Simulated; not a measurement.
**Na: a jump into a vacancy on the Na sites**

The task, for Na: estimate the barrier for vacancy migration on the Na sites.

Computed with an electronic-structure code (DFT PBE, scalar-relativistic, plane waves, PAW, unless a step's input says otherwise).

2 further runs of the same task are left out: 1 that didn't finish, 1 set aside as unsound or not needed.

## (1) The starting structure

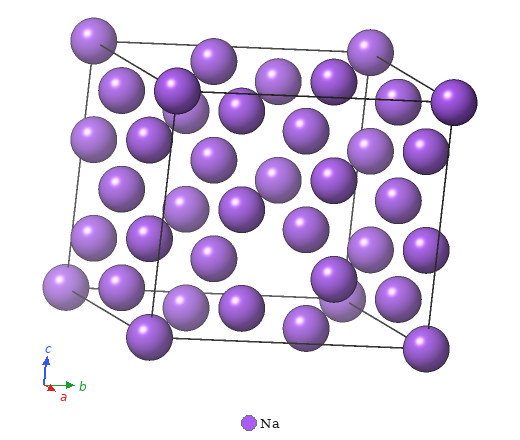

The starting structure, seen slightly off an axis (sodium purple). Atoms on the faces are drawn again on the opposite ones.

Structure file:

```xyz
23
Lattice="8.3906 -4.1953 4.1953 4.1953 -8.3906 -4.1953 8.3906 4.1953 -4.1953" Properties=species:S:1:pos:R:3 pbc="T T T"
Na    8.3906   -4.1953   -4.1953
Na   10.4883   -2.0977   -6.2930
Na    8.3906   -8.3906    0.0000
Na   10.4883   -6.2930   -2.0977
Na   12.5860   -4.1953   -4.1953
Na   12.5860   -8.3906    0.0000
Na   14.6836   -6.2930   -2.0977
Na    4.1953   -4.1953    0.0000
Na    6.2930   -2.0977   -2.0977
Na    8.3906    0.0000   -4.1953
Na    8.3906   -4.1953    0.0000
Na   10.4883   -2.0977   -2.0977
Na   10.4883   -6.2930    2.0977
Na   12.5860   -4.1953    0.0000
Na   14.6836   -2.0977   -2.0977
Na    0.0000    0.0000    0.0000
Na    4.1953    0.0000    0.0000
Na    6.2930    2.0977   -2.0977
Na    6.2930   -2.0977    2.0977
Na    8.3906    0.0000    0.0000
Na   10.4883    2.0977   -2.0977
Na   10.4883   -2.0977    2.0977
Na   12.5860    0.0000    0.0000
```

It is built from the cell relaxed beforehand with the same method (36.92 Å³/atom).

## (2) Setting up the jump

The supercell lacks one Na atom, at fractional position (0.292, 0.667, 0.125), and holds 23 atoms. Atom 1 (Na), 3.63 Å away, is to jump into the empty site. The cell is fixed.

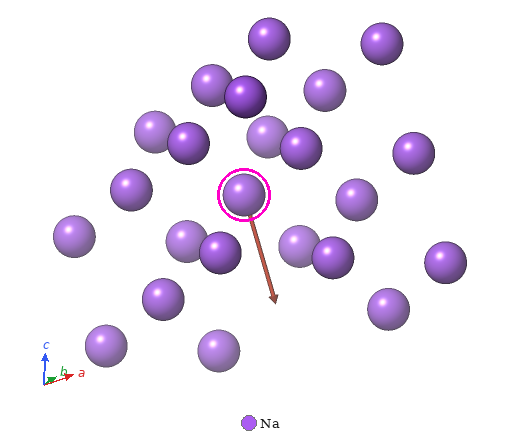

The start: atom 1 is ringed, and the arrow points to the vacancy. Each atom of the cell is drawn once, at one copy chosen for all pictures, so bonds across the cell's faces may be missing.

## (3) Relaxing around the vacancy

input.yaml

```yaml
crystal:
  lattice:
    - [8.3906408752, -4.1953204376, 4.1953204376]
    - [4.1953204376, -8.3906408752, -4.1953204376]
    - [8.3906408752, 4.1953204376, -4.1953204376]
  atoms:
    - { symbol: Na, position: [0.1666666667, 0.6666666667, 0.5] }
    - { symbol: Na, position: [0.0416666667, 0.6666666667, 0.875] }
    - { symbol: Na, position: [0.6666666667, 0.6666666667, 0.0] }
    - { symbol: Na, position: [0.5416666667, 0.6666666667, 0.375] }
    - { symbol: Na, position: [0.4166666667, 0.6666666667, 0.75] }
    - { symbol: Na, position: [0.9166666667, 0.6666666667, 0.25] }
    - { symbol: Na, position: [0.7916666667, 0.6666666667, 0.625] }
    - { symbol: Na, position: [0.3333333333, 0.3333333333, 0.0] }
    - { symbol: Na, position: [0.2083333333, 0.3333333333, 0.375] }
    - { symbol: Na, position: [0.0833333333, 0.3333333333, 0.75] }
    - { symbol: Na, position: [0.5833333333, 0.3333333333, 0.25] }
    - { symbol: Na, position: [0.4583333333, 0.3333333333, 0.625] }
    - { symbol: Na, position: [0.9583333333, 0.3333333333, 0.125] }
    - { symbol: Na, position: [0.8333333333, 0.3333333333, 0.5] }
    - { symbol: Na, position: [0.7083333333, 0.3333333333, 0.875] }
    - { symbol: Na, position: [0.0, 0.0, 0.0] }
    - { symbol: Na, position: [0.25, 0.0, 0.25] }
    - { symbol: Na, position: [0.125, 0.0, 0.625] }
    - { symbol: Na, position: [0.625, 0.0, 0.125] }
    - { symbol: Na, position: [0.5, 0.0, 0.5] }
    - { symbol: Na, position: [0.375, 0.0, 0.875] }
    - { symbol: Na, position: [0.875, 0.0, 0.375] }
    - { symbol: Na, position: [0.75, 0.0, 0.75] }
basis:
  ecutwfc: 420
kpoints:
  mp_grid: { grid: [4, 4, 4] }
hamiltonian:
  xc: pbe
scf:
  occupations: { method: gaussian, width: 0.1 }
output:
  forces: true
  stress: true
  eigenvalues: true
relax:
  adjacent_minimum: "off"
  f_tol: 0.02
  max_steps: 50
```

Command:

```console
$ dft run input.yaml --threads 4 --pin off --max-ram 9216MiB --backend cpu --events-out ev --progress --plain --runs-dir out
```

The program printed, cut to the lines that bear on the results:

```text
Warning: output.stress: scf.convergence.dr2_threshold = 1e-7 eV (the SCF's general default) is looser than the 2.3e-9 eV advised for a printed stress (1e-10 eV for each atom of the cell: 23). What an SCF threshold leaves in a stress goes as its square root, and in the free energy as the [...]
Warning: RAYON_NUM_THREADS=4 ignored (pool sized by the plan → 4); use --threads N
[...]
Pseudopotentials: kind: paw
Pseudopotential: Na, paw, valence charge 9, recommended cutoff 420 eV (normal), Na.paw
Functional definition: PBE
[...]
Crystal: 23 atoms, lattice volume = 886.088 Å³
Basis set: ecut = 420 eV, 17335 PW (Γ), exchange–correlation on 144×144×144 points (8 copies of the dense FFT grid, shifted against one another)
Bands: 127, of which v1, the nominal top of the filled ones, is band 104 counted from 1 (103 counted from 0)
Symmetry: 4 space group operations
[...]
    - { symbol: Na, position: [0.9618638764318896, 0.32627224713622077, 0.12500000000000003] }
    - { symbol: Na, position: [0.8358168291034787, 0.3271688161069378, 0.5071588350549977] }
    - { symbol: Na, position: [0.7334712009628276, 0.3090022281494595, 0.8799553621109437] }
    - { symbol: Na, position: [0.028492085869485317, -0.03446729624050959, 0.006722197932823035] }
    - { symbol: Na, position: [0.2559752103710242, -0.0344672962405096, 0.24327780206717703] }
    - { symbol: Na, position: [0.13541887728028823, -0.02083775456057657, 0.625] }
    - { symbol: Na, position: [0.6214694569014435, 0.0070610861971126815, 0.12499999999999999] }
    - { symbol: Na, position: [0.4963189785437494, 0.006164517226395673, 0.5071588350549976] }
    - { symbol: Na, position: [0.37580676244562017, 0.024331105183873908, 0.8799553621109437] }
    - { symbol: Na, position: [0.8498621323705058, 0.024331105183873936, 0.3700446378890564] }
    - { symbol: Na, position: [0.7475165042298547, 0.006164517226395673, 0.7428411649450025] }
```

It took 6.1 min on 4 threads of Arm Neoverse V1, shared host; peak memory 3.2 GiB.

Step by step:

```csv
step,E - E(step 1) (eV/cell),largest force component (eV/Å)
1,0.0000,0.0363
2,-0.0137,0.0328
3,-0.0798,0.0291
4,-0.0975,0.0101
5,-0.0975,0.0100
6,-0.1004,0.0087
7,-0.1010,0.0051
```

Step 1 is the start.

## (4) The atom set half-way, relaxed in that symmetry

input.yaml: that of step 3 with these lines changed.

```diff
@@ -6,3 +6,3 @@
   atoms:
-    - { symbol: Na, position: [0.1666666667, 0.6666666667, 0.5] }
+    - { symbol: Na, position: [0.2291666667, 0.6666666667, 0.3125] }
     - { symbol: Na, position: [0.0416666667, 0.6666666667, 0.875] }
@@ -41,2 +41,6 @@
   eigenvalues: true
+  write_density: true
+  write_potential: true
+  elf: true
+  volumetric_format: npy
 relax:
@@ -44,2 +48,3 @@
   f_tol: 0.02
-  max_steps: 50
+  max_steps: 60
+  escape_saddle: false
```

Command:

```console
$ dft run input.yaml --threads 4 --pin off --max-ram 9216MiB --backend cpu --events-out ev --progress --plain --runs-dir out
```

The program printed:

```text
Warning: output.stress: scf.convergence.dr2_threshold = 1e-7 eV (the SCF's general default) is looser than the 2.3e-9 eV advised for a printed stress (1e-10 eV for each atom of the cell: 23). What an SCF threshold leaves in a stress goes as its square root, and in the free energy as the threshold itself, and one threshold admits the most on a small cell: of the crystals measured, under no hybrid functional and no lock of the moments, on runs that ended without the residual-converged pass, on stresses that held no estimate of that error, the worst erred by over 100 MPa in a component at 1e-7 eV an atom and by under 5 at 1e-10. Every solve of this run answers to scf.convergence.dr2_threshold, and the tensor of one is reported: a single SCF on the reported geometry and on this run's grids (its basis.xc_grid and basis.ecutrho_ratio typed), with scf.convergence.dr2_threshold at 2.3e-9 eV or tighter, prints it and tightens no other solve. Else set scf.convergence.dr2_threshold to 2.3e-9 eV or tighter. The threshold is an SCF's pass mark: one that does not reach it within its budget of iterations ends unconverged, or closes short of it on a stop that the run arms, and scf.convergence.dr2_threshold's page says what that costs each kind of run
Warning: RAYON_NUM_THREADS=4 ignored (pool sized by the plan → 4); use --threads N
Engine: dft, aarch64-unknown-linux-gnu
[... 3 set-up lines as earlier in the session ...]
  parameter kappa = 0.804
  parameter beta = 0.06672455060314922
  exchange = pbe_x(kappa = kappa, mu = beta*pi^2/3)
  correlation = pbe_c(beta = beta)
Crystal: 23 atoms, lattice volume = 886.088 Å³
Basis set: ecut = 420 eV, 17335 PW (Γ), exchange–correlation on 144×144×144 points (8 copies of the dense FFT grid, shifted against one another)
Bands: 127, of which v1, the nominal top of the filled ones, is band 104 counted from 1 (103 counted from 0)
[... 1 set-up line as earlier in the session ...]
Space group: C2/m (ITA 12), of the structure as read, at distance tolerance 9.6e-5 Å
k-points: 24 of 64
Non-local potential: Na, projectors of the file, l = 0: 3, l = 1: 2, l = 2: 1
PAW form: soft (Blöchl's): semilocal exchange-correlation on the pseudo side does not see the compensation charge
PAW one-centre angular grid: Na, 110 points (default); XC on 64 Gauss nodes
Initial density: superposition of atomic densities (neutral atoms: chi_scale 0, normalization atom), corrected by the library's trained network
Initial wavefunctions: pseudopotential atomic-orbital guess
Functional: x = pbe(κ = 0.804, μ = 0.2195149727645171), c = pbe(β = 0.06672455060314922)
SCF iter   1: F=—  HF=-34187.070539 eV  |F-HF|=—  |Δ(HF+E_count)|=         —  Δρ=6.85e-4  dr2=1.86e-2  ethr=1.77e-3  ⟨swp⟩=9.0  Hψ=11766  notcnv=0  defer=3
preconditioner: auto → Kerker (q_TF=auto, 2.141 Å⁻¹)  [metal: Δε(μ)=0.010 eV  Ē_g=3.077 eV  σ=0.100 eV  W_gap=0.06  n_scr=152 (ndim 8)  ℏωp=6.0 eV  f_vac=0.000  D(μ)=11.60/eV (n_scr^D=58)]
SCF iter   2: F=—  HF=-34187.058692 eV  |F-HF|=—  |Δ(HF+E_count)|=   1.18e-2  Δρ=3.85e-4  dr2=1.13e-2  ethr=8.97e-6  ⟨swp⟩=2.0  Hψ=5794  notcnv=0  defer=3
SCF iter   3: F=—  HF=-34187.057912 eV  |F-HF|=—  |Δ(HF+E_count)|=   7.80e-4  Δρ=2.53e-4  dr2=4.25e-3  ethr=5.48e-6  ⟨swp⟩=2.0  Hψ=2857  notcnv=0  defer=3
SCF iter   4: F=—  HF=-34187.056931 eV  |F-HF|=—  |Δ(HF+E_count)|=   9.80e-4  Δρ=1.59e-4  dr2=1.39e-4  ethr=2.05e-6  ⟨swp⟩=2.0  Hψ=2994  notcnv=0  defer=3
SCF iter   5: F=—  HF=-34187.056874 eV  |F-HF|=—  |Δ(HF+E_count)|=   5.72e-5  Δρ=4.78e-5  dr2=1.14e-5  ethr=6.72e-8  ⟨swp⟩=2.0  Hψ=5241  notcnv=0  defer=3
SCF iter   6: F=-34187.056866 eV  HF=-34187.056868 eV  |F-HF|=1.27e-6  |Δ(HF+E_count)|=   6.66e-6  Δρ=1.41e-5  dr2=1.67e-6  ethr=4.83e-9  ⟨swp⟩=17.2  Hψ=28568  notcnv=0
SCF 1 converged in 6 iterations: F = -34187.056866 eV  dr2 = 1.67e-6
relax step   1: F+E_penalty+E_count = -34187.05686632 eV  Δ(F+E_penalty+E_count) = +0.000e0 eV  max|allowed force component| = 8.539e-2 eV/Å  Δτ_max = 0.0000 Å  (6 SCF iters, dr2 threshold 1.00e-5 eV, accepted)
[... 11 lines left out ...]
relax step   2: F+E_penalty+E_count = -34187.09316778 eV  Δ(F+E_penalty+E_count) = -3.630e-2 eV  max|allowed force component| = 6.555e-2 eV/Å  Δτ_max = 0.0421 Å  (5 SCF iters, dr2 threshold 4.56e-7 eV, accepted)
[... 9 lines left out ...]
relax step   3: F+E_penalty+E_count = -34187.19581213 eV  Δ(F+E_penalty+E_count) = -1.026e-1 eV  max|allowed force component| = 3.181e-2 eV/Å  Δτ_max = 0.1992 Å  (7 SCF iters, accepted)
[... 9 lines left out ...]
relax step   4: F+E_penalty+E_count = -34187.22609734 eV  Δ(F+E_penalty+E_count) = -3.029e-2 eV  max|allowed force component| = 1.926e-2 eV/Å  Δτ_max = 0.1966 Å  (7 SCF iters, accepted)
[... 8 lines left out ...]
relax step   5: F+E_penalty+E_count = -34187.23014982 eV  Δ(F+E_penalty+E_count) = -4.052e-3 eV  max|allowed force component| = 9.083e-3 eV/Å  Δτ_max = 0.0381 Å  (6 SCF iters, accepted)
[... 8 lines left out ...]
relax step   6: F+E_penalty+E_count = -34187.23142500 eV  Δ(F+E_penalty+E_count) = -1.275e-3 eV  max|allowed force component| = 4.986e-3 eV/Å  Δτ_max = 0.0265 Å  (6 SCF iters, accepted)
SCF converged after 6 iterations
Free energy (F): -34187.231425 eV
Harris-Foulkes:  -34187.231425 eV  (|F-HF|=1.54e-8)
Internal energy: -34187.170952 eV  (E = F + TS)
E sigma→0 (E₀):  -34187.201189 eV
Entropy (-TS):   -0.060473 eV (-2.629 meV/atom)
Fermi energy:    1.621531 eV
--- Per-component energies (eV) ---
  E_band       = -5585.263334
  E_kinetic    = 2762.344340
  E_local      = -33554.109695  (includes V_loc(G=0)·N_el)
  E_nonlocal   = 2647.136723
  E_hartree    = 12304.808406
  E_xc         = -880.968771
  E_vxc        = -1131.888909  (∫ρ·V_xc dr)
  E_paw        = -6052.814967  (= ΣΔE_a)
  E_vpaw       = -918.361072  (= ΣTr[D̂ρ^β])
  E_aug_tail   = -0.000699  (compensation charges beyond the density's cutoff)
  E_ewald      = -11413.566290
  E_smearing   = -0.060473  (= −TS)
  E_closure    = -0.000000  (closes the sum)
  Σ components = -34187.231425   (vs F -34187.231425, Δ=0.00e0)
--- Forces (eV/Å), atoms counted from 1 ---
  atom   1  Na     0.00000000     0.00000000    -0.00000000
  atom   2  Na    -0.00432146     0.00087667    -0.00087667
  atom   3  Na    -0.00191794     0.00029014    -0.00029014
  atom   4  Na    -0.00224992     0.00084601    -0.00084601
  atom   5  Na     0.00432146    -0.00087667     0.00087667
  atom   6  Na     0.00224992    -0.00084601     0.00084601
  atom   7  Na     0.00191794    -0.00029014     0.00029014
  atom   8  Na     0.00015224    -0.00237863     0.00118338
  atom   9  Na     0.00069827    -0.00089481    -0.00130212
  atom  10  Na    -0.00078950     0.00043489     0.00498617
  atom  11  Na    -0.00069827    -0.00130212    -0.00089481
  atom  12  Na    -0.00015224     0.00118338    -0.00237863
  atom  13  Na     0.00232547     0.00078528    -0.00138691
  atom  14  Na    -0.00232547    -0.00138691     0.00078528
  atom  15  Na     0.00078950     0.00498617     0.00043489
  atom  16  Na     0.00015224    -0.00118338     0.00237863
  atom  17  Na    -0.00069827     0.00089481     0.00130212
  atom  18  Na    -0.00015224     0.00237863    -0.00118338
  atom  19  Na     0.00232547     0.00138691    -0.00078528
  atom  20  Na    -0.00232547    -0.00078528     0.00138691
  atom  21  Na     0.00078950    -0.00043489    -0.00498617
  atom  22  Na     0.00069827     0.00130212     0.00089481
  atom  23  Na    -0.00078950    -0.00498617    -0.00043489
  max |Σ_I F_I| component: 1.30e-18 eV/Å
--- Stress (GPa, compression-positive) ---
       -0.196281      -0.053237       0.053237
       -0.053237      -0.156965       0.006658
        0.053237       0.006658      -0.156965
  P = ⅓ Tr σ = -0.1701 GPa (-1.701 kbar)
--- Band table (eV; the first three rows and the last of 24) ---
  k-point 0: bands = ["-51.5298", "-51.4795", "-51.4793", "-51.4671", "-51.4663", "-51.4661", "-51.4653", "-51.4576", "-51.4575", "-51.4533", "-51.4533", "-51.4531", "-51.4531", "-51.4440", "-51.4437", "-51.4433", "-51.4431", "-51.4333", "-51.4327", "-51.4308", "-51.4307", "-51.4305", "-51.4304", "-23.4574", "-23.4537", "-23.4425", "-23.4072", "-23.4064", "-23.4049", "-23.4041", "-23.4029", "-23.4020", "-23.4003", "-23.4001", "-23.3972", "-23.3962", "-23.3917", "-23.3881", "-23.3864", "-23.3860", "-23.3853", "-23.3851", "-23.3814", "-23.3808", "-23.3804", "-23.3791", "-23.3789", "-23.3772", "-23.3770", "-23.3770", "-23.3762", "-23.3746", "-23.3744", "-23.3742", "-23.3740", "-23.3738", "-23.3728", "-23.3722", "-23.3715", "-23.3711", "-23.3702", "-23.3699", "-23.3694", "-23.3693", "-23.3685", "-23.3675", "-23.3655", "-23.3649", "-23.3639", "-23.3628", "-23.3619", "-23.3617", "-23.3605", "-23.3598", "-23.3574", "-23.3566", "-23.3551", "-23.3540", "-23.3539", "-23.3529", "-23.3506", "-23.3483", "-23.3478", "-23.3475", "-23.3471", "-23.3461", "-23.3449", "-23.3447", "-23.3446", "-23.3439", "-23.3423", "-23.3419", "-1.6217", "-0.0323", "0.0408", "0.2805", "0.3157", "0.4197", "0.4480", "0.5104", "0.5709", "0.9557", "0.9658", "1.0595", "1.0732", "1.8010", "1.8833", "1.9143", "1.9354", "2.8012", "2.9614", "3.3122", "3.3429", "3.8617", "3.8772", "3.9356", "3.9468", "4.3642", "4.3682", "4.3940", "4.3954", "4.4057", "4.4212", "4.5635", "4.6563", "4.6584", "4.7566"]
[... 3 lines left out ...]
--- Relaxed structure (6 steps of the walk, 6 accepted, 0 SCFs on fresh bases) ---
  F+E_penalty+E_count = -34187.23142500 eV   max|allowed force component| = 4.986e-3 eV/Å
  atoms:
    - { symbol: Na, position: [0.22916666666666663, 0.6666666666666666, 0.31250000000000006] }
    - { symbol: Na, position: [0.03312473074471145, 0.6666666666666667, 0.8393434457716449] }
    - { symbol: Na, position: [0.6427410549945136, 0.6666666666666666, 0.014844918725247565] }
    - { symbol: Na, position: [0.5448479658019149, 0.6666666666666665, 0.39718960190373365] }
    - { symbol: Na, position: [0.4252086025886217, 0.6666666666666667, 0.7856565542283553] }
    - { symbol: Na, position: [0.9134853675314185, 0.6666666666666665, 0.2278103980962665] }
    - { symbol: Na, position: [0.8155922783388199, 0.6666666666666667, 0.6101550812747523] }
    - { symbol: Na, position: [0.32518477863442713, 0.3746738255386594, 0.008278976916324563] }
    - { symbol: Na, position: [0.20207773845617752, 0.33021802440690823, 0.37939532890221805] }
    - { symbol: Na, position: [0.08388744247982532, 0.31163941765656167, 0.7457970832697909] }
    - { symbol: Na, position: [0.5927042371369142, 0.3302180244069082, 0.24560467109778208] }
    - { symbol: Na, position: [0.42514139582691357, 0.3746738255386594, 0.6167210230836755] }
    - { symbol: Na, position: [0.9654391726361359, 0.32641914087358886, 0.11849344384473925] }
    - { symbol: Na, position: [0.8331416864902753, 0.32641914087358886, 0.5065065561552606] }
    - { symbol: Na, position: [0.7294731398636131, 0.3116394176565616, 0.8792029167302093] }
    - { symbol: Na, position: [0.03319193750641972, -0.04134049220532596, 0.008278976916324614] }
    - { symbol: Na, position: [0.25625559487715577, 0.0031153089264252427, 0.245604671097782] }
    - { symbol: Na, position: [0.13314855469890619, -0.04134049220532596, 0.6167210230836755] }
    - { symbol: Na, position: [0.625191646843058, 0.006914192459744645, 0.11849344384473917] }
    - { symbol: Na, position: [0.4928941606971974, 0.006914192459744625, 0.5065065561552607] }
    - { symbol: Na, position: [0.3744458908535078, 0.02169391567677173, 0.8792029167302092] }
    - { symbol: Na, position: [0.865629096196419, 0.0031153089264252254, 0.37939532890221794] }
    - { symbol: Na, position: [0.7288601934697203, 0.021693915676771813, 0.745797083269791] }
```

Wall time 5.9 min (4 threads of Arm Neoverse V1, shared host); peak memory 3.2 GiB.

Relaxation path:

```csv
step,E - E(step 1) (eV/cell),largest force component (eV/Å)
1,0.0000,0.0854
2,-0.0363,0.0656
3,-0.1389,0.0318
4,-0.1692,0.0193
5,-0.1733,0.0091
6,-0.1746,0.0050
```

Step 1 is the start.

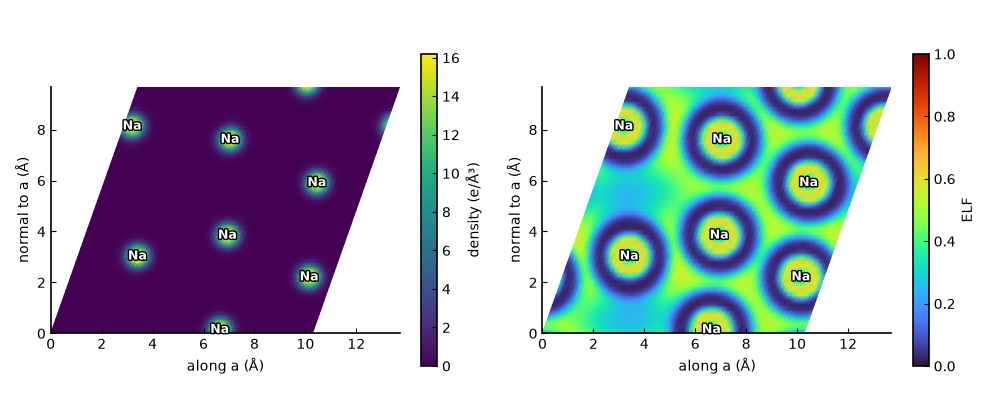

Density (left) and ELF (right) in a lattice plane of the grid's cell (edges 10.28 and 10.28 Å, at 0.667 of the third edge), which holds Na. Only atoms in the plane are labelled; the density scale stops at 16.19 e/Å³. Both are smooth fields of the valence electrons: close to the nuclei they are not physical.

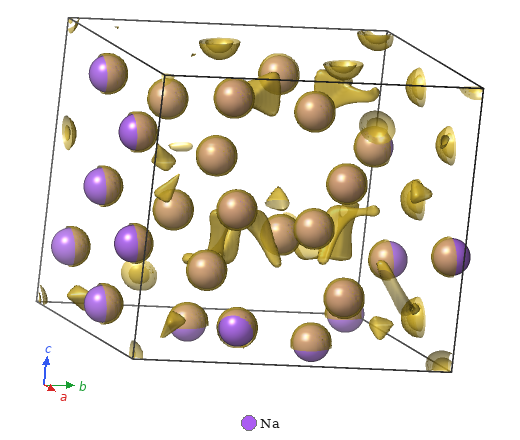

Surface of ELF = 0.58, drawn in one cell.

The highest ELF values outside the cores: 0.64 between the atoms, 2.3 Å from Na.

(Continued in part 2 of 3.)
